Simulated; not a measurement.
Single-point calculation, with input and output: Pt

System: Pt (slab, 6 atoms in the cell).
Method: DFT PBEsol, scalar-relativistic, plane waves, PAW, no spin polarisation.

The structure derives from an entry of the Crystallography Open Database. It belongs to a series of runs on one base structure; here: functional: pbesol. Figures and captions count atoms from 1; the log counts them from 0 in places.

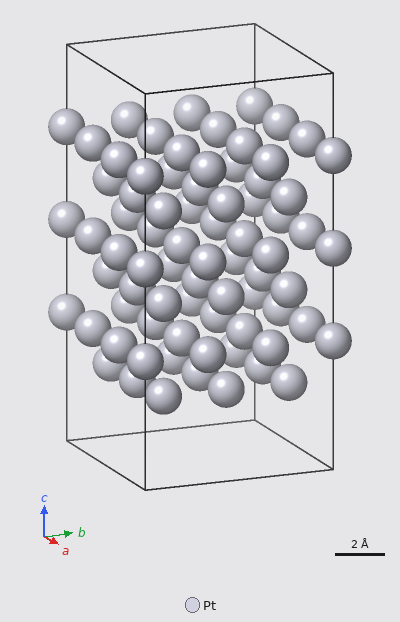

The input geometry (spheres-only view of the 3 × 3 repeat of the cell, with the vacuum cut short, seen slightly off an axis). An atom can appear more than once, as a periodic image.

**The input**
```yaml
crystal:
  lattice:
    - [2.7861568204, 0.0, 0.0]
    - [0.0, 2.7861568204, 0.0]
    - [0.0, 0.0, 24.8505519057]
  atoms:
    - { symbol: Pt, position: [0.5, 0.5, 0.3018041623] }
    - { symbol: Pt, position: [0.0, 0.0, 0.3810824974] }
    - { symbol: Pt, position: [0.5, 0.5, 0.4603608325] }
    - { symbol: Pt, position: [0.0, 0.0, 0.5396391675] }
    - { symbol: Pt, position: [0.5, 0.5, 0.6189175026] }
    - { symbol: Pt, position: [0.0, 0.0, 0.6981958377] }
basis:
  ecutwfc: 420
kpoints:
  mp_grid: { grid: [12, 12, 1] }
hamiltonian:
  xc: pbesol
scf:
  occupations: { method: gaussian, width: 0.1 }
output:
  forces: true
  stress: true
  eigenvalues: true
  write_density: true
  write_potential: true
  elf: true
  volumetric_format: npy
efield:
  axis: 3
  dipole_correction: true
  ramp_width: 0.04
```

Run on 2 threads of Intel Xeon (Sapphire Rapids), 192 GiB of memory available, shared host.

Run as:
```bash
dft run input.yaml --threads 2 --pin off --max-ram 5120MiB --backend cpu --events-out ev --progress --plain --runs-dir out
```

**Log**
```
Engine: dft, x86_64-unknown-linux-gnu
Pseudopotentials: kind: paw
Pseudopotential: Pt, paw, valence charge 18, recommended cutoff 420 eV (normal), Pt.paw
Functional definition: PBEsol
  exchange = pbesol_x
  correlation = pbesol_c
Crystal: 6 atoms, lattice volume = 192.907 Å³
Basis set: ecut = 420 eV, 3839 PW (Γ), exchange–correlation on 40×40×360 points (8 copies of the dense FFT grid, shifted against one another)
Bands: 65, of which v1, the nominal top of the filled ones, is band 54 counted from 1 (53 counted from 0)
Symmetry: 8 space group operations
k-points: 28 of 144
Non-local potential: Pt, projectors of the file, l = 0: 3, l = 1: 2, l = 2: 2, l = 3: 1
PAW form: soft (Blöchl's): semilocal exchange-correlation on the pseudo side does not see the compensation charge
PAW frozen core: Pt, regenerated for the run's functional, and the local potential with it (the file was generated under x = pbe(κ = 0.804, μ = 0.2195149727645171), c = pbe(β = 0.06672455060314922))
PAW one-centre angular grid: Pt, 590 points (default); XC on 64 Gauss nodes
Initial density: superposition of atomic densities (neutral atoms: chi_scale 0, normalization atom), corrected by the library's trained network
Initial wavefunctions: pseudopotential atomic-orbital guess
Functional: x = pbesol(κ = 0.804, μ = 0.12345679012345678), c = pbesol(β = 0.046)
SCF iter   1: F=—  HF=-74300.852511 eV  |F-HF|=—  |Δ(HF+E_count)|=         —  Δρ=1.83e-2  dr2=7.90e0  ethr=1.77e-3  p=0.000 e·Å  D=1.51e-13 V/Å  ΔV_dip=-0.00 eV  dr2_dipole=1.24e-6  V_vac-E_F(+/−)=5.19/5.19 eV  ⟨swp⟩=8.0  Hψ=7788  notcnv=0  defer=22
efield: sawtooth ramp at fractional position 0.9800 (placed from the atoms, in the widest stretch of the axis that holds none; the zero of the levels goes with the place), width 0.0400; the density the first Hamiltonian is built on has a dipole p = 0.000 e·Å; the dipole correction subtracts the counter field D = 1.51e-13 V/Å, which shifts the + side's vacuum level by -0.00 eV against the − side's; the planar-averaged density in the ramp window peaks in size at 1.4e-5 e/Å³
preconditioner: auto → LDOS  [metal: Δε(μ)=0.028 eV  Ē_g=7.431 eV  σ=0.100 eV  W_gap=0.15  n_scr=54 (ndim 8)  ℏωp=20.7 eV  f_vac=0.473  D(μ)=9.17/eV (n_scr^D=82)  β→1.0]
SCF iter   2: F=—  HF=-74300.711786 eV  |F-HF|=—  |Δ(HF+E_count)|=   1.41e-1  Δρ=5.77e-3  dr2=2.02e-1  ethr=1.77e-3  p=-0.000 e·Å  D=-5.74e-5 V/Å  ΔV_dip=0.00 eV  dr2_dipole=7.75e-6  V_vac-E_F(+/−)=5.77/5.77 eV  ⟨swp⟩=2.0  Hψ=2260  notcnv=0  defer=95
SCF iter   3: F=—  HF=-74300.708902 eV  |F-HF|=—  |Δ(HF+E_count)|=   2.88e-3  Δρ=3.04e-3  dr2=5.24e-2  ethr=1.87e-4  p=0.000 e·Å  D=2.74e-5 V/Å  ΔV_dip=-0.00 eV  dr2_dipole=2.54e-7  V_vac-E_F(+/−)=5.66/5.66 eV  ⟨swp⟩=2.0  Hψ=2487  notcnv=0  defer=105
SCF iter   4: F=—  HF=-74300.702947 eV  |F-HF|=—  |Δ(HF+E_count)|=   5.95e-3  Δρ=4.51e-4  dr2=1.68e-3  ethr=4.85e-5  p=-0.000 e·Å  D=-8.91e-6 V/Å  ΔV_dip=0.00 eV  dr2_dipole=2.33e-8  V_vac-E_F(+/−)=5.78/5.78 eV  ⟨swp⟩=2.0  Hψ=2363  notcnv=0  defer=105
SCF iter   5: F=—  HF=-74300.702875 eV  |F-HF|=—  |Δ(HF+E_count)|=   7.27e-5  Δρ=1.56e-4  dr2=1.04e-4  ethr=1.56e-6  p=-0.000 e·Å  D=-2.12e-7 V/Å  ΔV_dip=0.00 eV  dr2_dipole=4.80e-9  V_vac-E_F(+/−)=5.77/5.77 eV  ⟨swp⟩=2.4  Hψ=2679  notcnv=0  defer=105
SCF iter   6: F=—  HF=-74300.702884 eV  |F-HF|=—  |Δ(HF+E_count)|=   9.46e-6  Δρ=5.14e-5  dr2=3.63e-5  ethr=9.65e-8  p=-0.000 e·Å  D=-5.09e-7 V/Å  ΔV_dip=0.00 eV  dr2_dipole=3.46e-11  V_vac-E_F(+/−)=5.78/5.78 eV  ⟨swp⟩=2.5  Hψ=2843  notcnv=0  defer=105
SCF iter   7: F=—  HF=-74300.702578 eV  |F-HF|=—  |Δ(HF+E_count)|=   3.06e-4  Δρ=1.62e-5  dr2=1.34e-6  ethr=3.36e-8  p=-0.000 e·Å  D=-6.28e-8 V/Å  ΔV_dip=0.00 eV  dr2_dipole=1.22e-10  V_vac-E_F(+/−)=5.78/5.78 eV  ⟨swp⟩=1.4  Hψ=1994  notcnv=0  defer=101
SCF iter   8: F=—  HF=-74300.702578 eV  |F-HF|=—  |Δ(HF+E_count)|=   2.05e-7  Δρ=9.84e-6  dr2=7.21e-7  ethr=9.26e-11  p=-0.000 e·Å  D=-1.21e-7 V/Å  ΔV_dip=0.00 eV  dr2_dipole=4.00e-11  V_vac-E_F(+/−)=5.79/5.79 eV  ⟨swp⟩=21.1  Hψ=16779  notcnv=0
SCF iter   9: F=—  HF=-74300.702578 eV  |F-HF|=—  |Δ(HF+E_count)|=  8.73e-11  Δρ=4.22e-6  dr2=2.09e-7  ethr=6.67e-10  p=-0.000 e·Å  D=-4.32e-8 V/Å  ΔV_dip=0.00 eV  dr2_dipole=2.15e-11  V_vac-E_F(+/−)=5.79/5.79 eV  ⟨swp⟩=1.0  Hψ=1713  notcnv=0
SCF iter  10: F=-74300.702578 eV  HF=-74300.702578 eV  |F-HF|=9.98e-9  |Δ(HF+E_count)|=   3.98e-8  Δρ=1.18e-6  dr2=5.29e-9  ethr=9.26e-11  p=-0.000 e·Å  D=-2.27e-8 V/Å  ΔV_dip=0.00 eV  dr2_dipole=4.35e-12  V_vac-E_F(+/−)=5.79/5.79 eV  ⟨swp⟩=12.2  Hψ=12857  notcnv=0
SCF 1 converged in 10 iterations: F = -74300.702578 eV  dr2 = 5.29e-9
  greatest PAW one-centre occupation: 1.000 electrons in one spin orbital (limit 2), on the Pt atom at site 3 (counted from 0), in its partial waves of l = 0
```

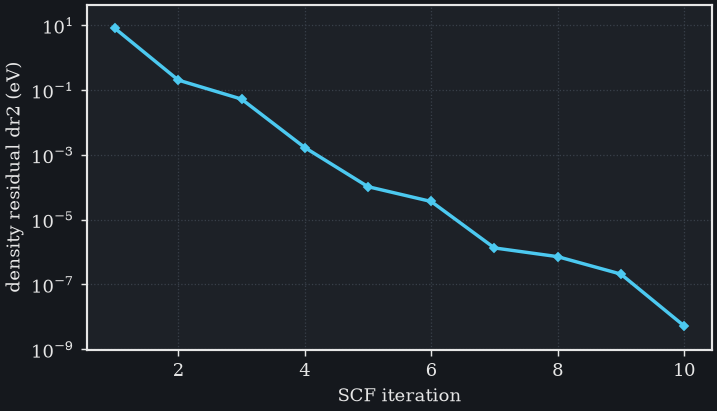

Convergence of the self-consistent field: density residual dr2 against the SCF iteration. The residual falls at every step.

```
WARN: The output density's exchange-correlation potential varies sharply where the density is thin. Do not read a vacuum level from v_tot or v_xc, or from such a field of the output density. On a cell that repeats whose density bears no net charge and no dipole along the vacuum's axis use v_es (v_loc + v_h of the components); under efield.dipole_correction with no amplitude use v_es + v_field, which holds any external_charges[].barrier, or the levels of the report's work_function block, which leave it out; under a non-zero efield.amplitude the vacuum is tilted and has no level; on a cell that repeats and bears such a dipole with no correction it is tilted too, and efield.dipole_correction with no amplitude gives each side of its ramp a level where efield: is served; in a cell that repeats whose density bears a net charge (total_charge, or a fill off its count) it is curved and has none; of a slab under crystal.periodic whose density bears no net charge use v_es, which has a level on each side, short of where the two are joined; of another it falls or rises all the way out and has none; of a slab beside external_charges read slab_vacuum_level instead, which it has where they leave it neutral. The grid or the basis barely resolves most such structure, and the values can differ between equally converged runs; as a rule a tighter scf.convergence.dr2_threshold does not remove it. Where the density itself ripples (under the LDA too) a higher basis.ecutwfc lessens it. The files hold the spikes' plane waves up to the density's cutoff. Files: v_tot_of_output_density and the like, and their columns of v_z.tsv (output.write_potential); v_xc_of_output_density and the like, and their columns of v_comp_z.tsv (output.write_potential_components). Measured: with its Gaussian average of σ = 0.25 Å subtracted twice, the exchange-correlation potential is over 0.1 eV at 2 of the grid points where the equally averaged density (valence and model cores) is under 1e-3 e/Å³, and 0.160 eV at the most among them, at an averaged density of 8.7e-9 e/Å³. The input density's (outcome.potential() and, of a run that writes arrays, v_tot and v_xc) is over 0.1 eV, so measured, at 12 points of its own thin density, 0.128 eV at the most. See output.write_potential in the manual, Limitations
SCF converged after 10 iterations
Free energy (F): -74300.702578 eV
Harris-Foulkes:  -74300.702578 eV  (|F-HF|=9.98e-9)
Internal energy: -74300.648259 eV  (E = F + TS)
E sigma→0 (E₀):  -74300.675419 eV
Entropy (-TS):   -0.054319 eV (-9.053 meV/atom)
Fermi energy:    7.770001 eV
Dipole field:    D = 0.000003 V/Å  (p = 0.000003 e·Å, saw-weighted, corrected)
Work function:   Φ+ = 5.7860 eV   Φ− = 5.7861 eV
Levels:          The Fermi level and band energies are counted from a zero that moves with the ramp; work functions are not
--- Per-component energies (eV) ---
  E_band       = -2423.845595
  E_kinetic    = 3819.081068
  E_local      = -166124.658446  (includes V_loc(G=0)·N_el)
  E_nonlocal   = 1219.731626
  E_hartree    = 81107.644366
  E_xc         = -1556.458275
  E_vxc        = -1806.960248  (∫ρ·V_xc dr)
  E_paw        = -55898.144390  (= ΣΔE_a)
  E_vpaw       = -1746.318587  (= ΣTr[D̂ρ^β])
  E_aug_tail   = 0.001172  (compensation charges beyond the density's cutoff)
  E_efield     = 0.000000  (sawtooth field / dipole correction)
  E_vefield    = 0.000000  (∫n·V_field dr)
  E_ewald      = 63130.432733
  E_core_change = 1.721887  (= ΣΔE_core)
  E_smearing   = -0.054319  (= −TS)
  E_closure    = -0.000000  (closes the sum)
  Σ components = -74300.702578   (vs F -74300.702578, Δ=0.00e0)
--- Forces (eV/Å), atoms counted from 1 ---
  atom   1  Pt    -0.00000000     0.00000000     0.56375249
  atom   2  Pt    -0.00000000     0.00000000    -0.24521431
  atom   3  Pt     0.00000000     0.00000000    -0.04529454
  atom   4  Pt    -0.00000000     0.00000000     0.04529361
  atom   5  Pt     0.00000000     0.00000000     0.24521568
  atom   6  Pt     0.00000000     0.00000000    -0.56375376
  max |Σ_I F_I| component: 8.34e-7 eV/Å
--- Stress (GPa, compression-positive) ---
       -6.066425       0.000000      -0.000000
        0.000000      -6.066425       0.000000
       -0.000000       0.000000      -3.334450
  P = ⅓ Tr σ = -5.1558 GPa (-51.558 kbar)
--- Band table (eV; the first three rows and the last of 28) ---
  k-point 0: bands = ["-90.7660", "-90.7489", "-90.7299", "-90.7264", "-90.0085", "-90.0085", "-45.1169", "-45.0154", "-44.8852", "-44.8771", "-44.8771", "-44.8220", "-44.8220", "-44.7732", "-44.7659", "-44.7659", "-44.7358", "-44.7358", "-44.1373", "-44.1373", "-44.1373", "-44.1373", "-44.0456", "-44.0456", "-2.0347", "-1.0422", "0.2347", "0.8821", "1.3958", "1.5165", "1.5206", "1.8556", "2.4904", "3.1785", "3.7546", "4.0002", "4.2182", "4.2182", "4.8126", "4.8126", "5.2213", "5.2502", "5.6801", "5.6801", "5.8715", "6.0891", "6.2635", "6.5905", "6.6863", "6.6863", "6.7037", "7.0108", "7.4376", "7.6074", "7.6074", "7.8518", "7.9049", "8.1158", "8.1158", "8.7083", "9.6473", "13.4053", "13.6879", "14.8792", "16.1023"]
  k-point 1: bands = ["-90.7648", "-90.7481", "-90.7294", "-90.7261", "-90.0078", "-90.0078", "-45.1111", "-45.0186", "-44.9025", "-44.8863", "-44.8735", "-44.8213", "-44.8198", "-44.8020", "-44.7653", "-44.7564", "-44.7525", "-44.7367", "-44.1528", "-44.1528", "-44.1362", "-44.1362", "-44.0443", "-44.0442", "-1.8563", "-0.8817", "0.3740", "1.0146", "1.5121", "1.6511", "1.6530", "1.9653", "2.5771", "3.2331", "3.7681", "4.0895", "4.2103", "4.2648", "4.6401", "4.7978", "4.7989", "5.3376", "5.5547", "5.8666", "5.9107", "6.0835", "6.1679", "6.1904", "6.3998", "6.6105", "7.1078", "7.1511", "7.1727", "7.1933", "7.7050", "7.7556", "7.8485", "7.8603", "8.1408", "9.3894", "10.4913", "13.5495", "13.8174", "15.0196", "16.1462"]
  k-point 2: bands = ["-90.7614", "-90.7460", "-90.7280", "-90.7254", "-90.0059", "-90.0059", "-45.0960", "-45.0328", "-44.9452", "-44.9101", "-44.8632", "-44.8475", "-44.8305", "-44.8137", "-44.7902", "-44.7638", "-44.7598", "-44.7395", "-44.1949", "-44.1949", "-44.1333", "-44.1332", "-44.0407", "-44.0407", "-1.3482", "-0.4486", "0.6907", "1.2946", "1.8864", "1.8929", "1.9151", "2.3947", "2.9589", "3.4554", "3.7310", "4.2930", "4.3146", "4.3388", "4.3876", "4.4278", "4.7319", "4.9120", "5.2678", "5.7470", "5.8101", "5.8398", "6.1641", "6.1760", "6.2279", "6.4129", "6.6224", "6.8525", "7.1382", "7.1690", "7.4804", "7.6577", "7.9857", "8.0654", "8.6436", "10.4774", "11.8973", "13.9873", "14.1780", "15.4312", "15.7594"]
  k-point 27: bands = ["-90.7318", "-90.7318", "-90.7125", "-90.7125", "-89.9879", "-89.9879", "-45.1257", "-45.1257", "-45.0503", "-45.0503", "-44.9697", "-44.9697", "-44.9166", "-44.9166", "-44.9001", "-44.9001", "-44.8938", "-44.8938", "-44.3467", "-44.3467", "-44.3467", "-44.3467", "-44.0153", "-44.0153", "1.0517", "1.0517", "1.4725", "1.4725", "1.7229", "1.7229", "2.1808", "2.1808", "2.7180", "2.7180", "3.2414", "3.2414", "4.5683", "4.5683", "6.0884", "6.0884", "6.2650", "6.2650", "7.1240", "7.1240", "7.6057", "7.6057", "7.6618", "7.6618", "8.2251", "8.2251", "8.2560", "8.2560", "8.8543", "8.8543", "10.4899", "10.4899", "12.4441", "12.4441", "14.5071", "14.5071", "14.9958", "14.9958", "15.6992", "15.6992", "16.3135"]
```

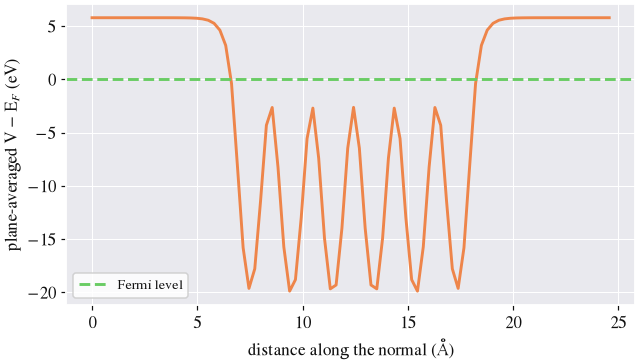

Plane average of the electrostatic potential energy of an electron across the cell, from the Fermi level. The vacuum level lies 5.79 eV above the Fermi level.

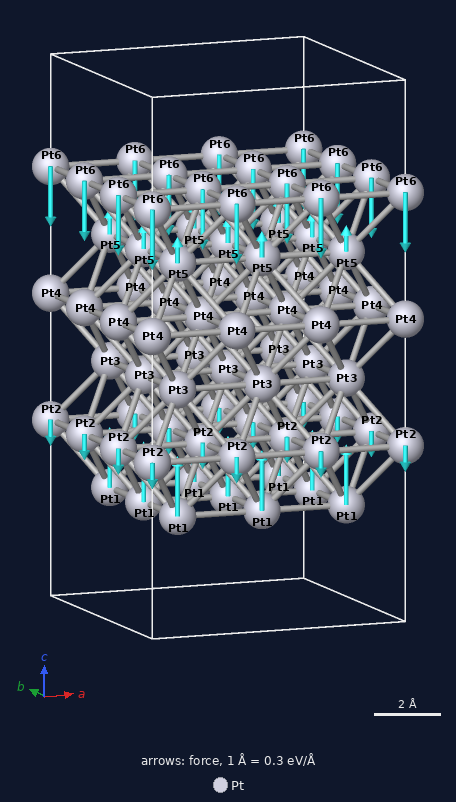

Forces on the atoms as teal arrows (ball-and-stick view of the 3 × 3 repeat of the cell, with the vacuum cut short, seen slightly off an axis; atoms are numbered from 1 in the order of the input). The largest act on Pt1, Pt6 (0.56 eV/Å); Pt2, Pt5 (0.25 eV/Å). The geometry is not a stationary point of this energy.

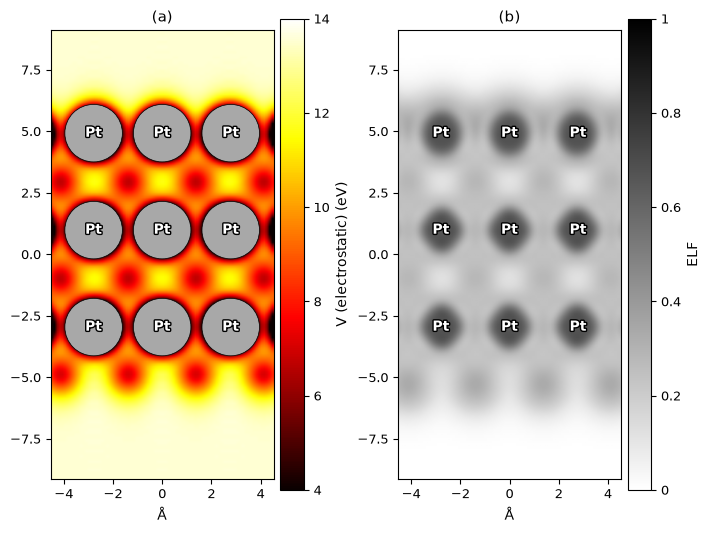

(a) electrostatic potential (local pseudopotential plus Hartree) felt by an electron; (b) ELF on the (010) plane of the calculation cell, a cut from vacuum to vacuum. Grey discs, where drawn, cover atomic cores. The section cuts through Pt sites. Pt–Pt (2.79 Å): the ELF is about 0.30 at the midpoint (no shared electron pair). The strong features right at Pt lie inside the PAW spheres (semicore, d or f shells) and say nothing about bonding. Core electrons are frozen (PAW), so the fields are smoothed inside the atomic spheres.

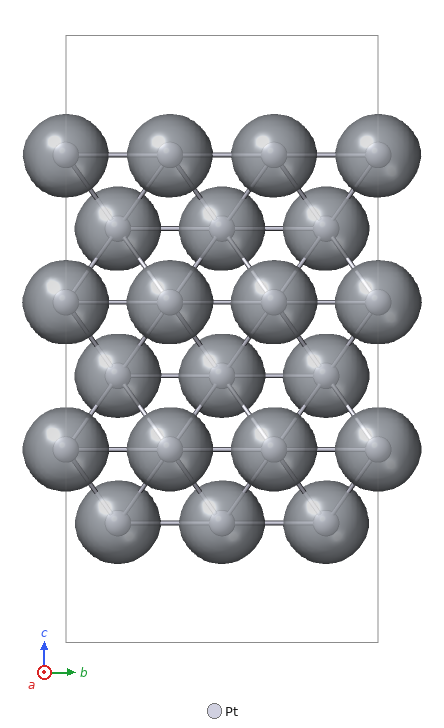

Isosurface of the valence electron density at 0.5 e/Å³ (grey), seen along the a axis. Sticks mark near contacts. At this value the density breaks into separate islands; it holds about 85 % of the electrons treated as valence (semicore included). It is pinched off along the Pt–Pt (2.79 Å) contacts. On the grid the lowest density along these lines, outside the cores, is 0.36 e/Å³ (Pt–Pt, 2.79 Å).

**Key numbers**

- outcome: converged
- electrons treated: 108
- free energy: −74300.7026 eV
- work function, top face: 5.79 eV
- work function, bottom face: 5.79 eV
- Fermi energy: 7.770 eV
- gap on the k-point mesh: none (metallic)
- work function (upper face): 5.79 eV
- largest force (length of the vector): 0.564 eV/Å
- wall time: 33 s (CPU time 64 s)
- peak memory: 0.61 GiB

**Remarks**

Warnings of the run: the exchange-correlation potential is rough where the density is thin. Spin–orbit coupling is left out, which matters for Pt.
